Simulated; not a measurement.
# Electron–phonon coupling in ZrN

ZrN, cubic, space group Fm3̄m (No. 225), with a = 4.595 Å. Computed with PBE: phonons by linear response on 4 × 4 × 4 wavevectors and couplings interpolated to a 28 × 28 × 28 mesh, at the computed lattice constants.

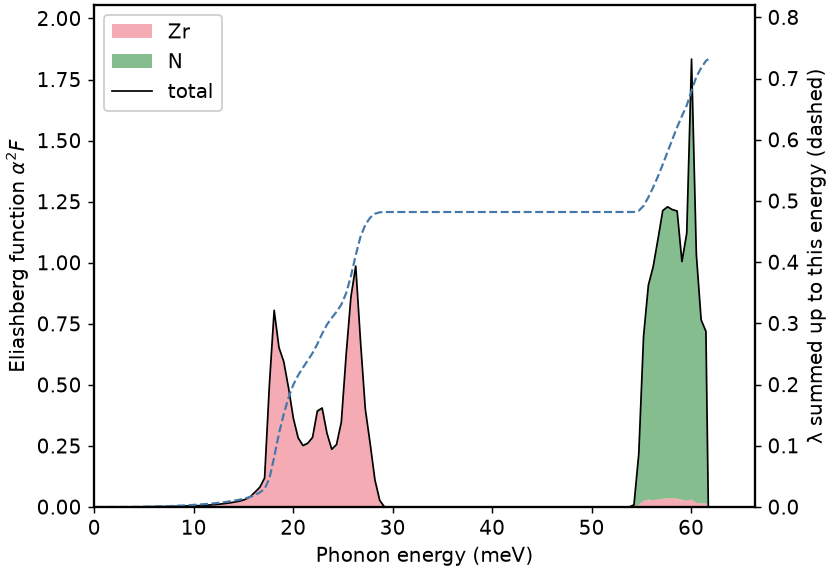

α²F counts the phonons at each energy, weighted by how strongly they scatter electrons at the Fermi level; λ is twice the integral of α²F(ω)/ω. The dashed line ends at λ = 0.73. Phonons under 25.6 meV supply half of it. Zr accounts for 65 % of λ. The logarithmic mean of the phonon energies, weighted by the coupling, is 30.1 meV. With μ* = 0.1 for the Coulomb repulsion the Allen–Dynes formula turns these numbers into a superconducting transition near 14 K, an estimate that depends strongly on λ and μ*. The density of states at the Fermi level is 0.34 per eV, spin and cell.

Cost of the run (DFPT phonons and electron-phonon coupling, PBE, ZrN, 2 atoms, k-mesh 20×20×20, cutoff 420 eV, q-mesh 4×4×4, dense mesh 28×28×28): 8.3 min of wall time on 8 threads of Arm Neoverse V1, shared host.
